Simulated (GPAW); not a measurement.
# Bands of CdF₂ along high-symmetry lines

CdF₂ (space group Fm3̄m, No. 225); a = 5.388 Å. The bands below were computed with PBE in GPAW (a plane-wave cutoff of 600 eV). Dots are the computed points. Zero is the top of the valence band.

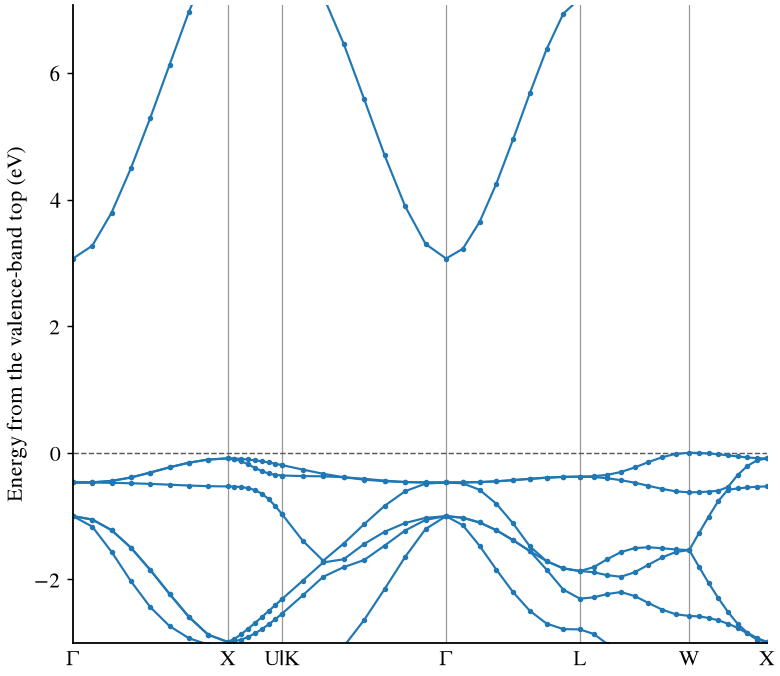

## Read from the plot

1. Where on the path does the valence band peak?
2. Where does the lowest empty state lie?
3. Is the gap on this path direct, and how large is it?

## Answers

1. At W.
2. At Γ.
3. Indirect, 3.07 eV; the smallest vertical gap is 3.54 eV.

Gaps from PBE tend to fall short of measured ones, often by a third or more. The run leaves out spin–orbit coupling, which splits some of these bands by up to a few tenths of an eV.

Wall times in the study that this comes from, which may hold more runs than are used here (GPAW, PBE, CdF2, 3 atoms, cutoff 600 eV), all on 8 MPI ranks of AMD EPYC 9R45 (Zen 5), shared host:

| run | k-mesh | wall time |
| --- | --- | --- |
| SCF | 8×8×8 | 4.1 s |
| bands | – | 4.3 s |

Each time is that of one step. Some steps read the files of earlier runs, which need not all be listed here.
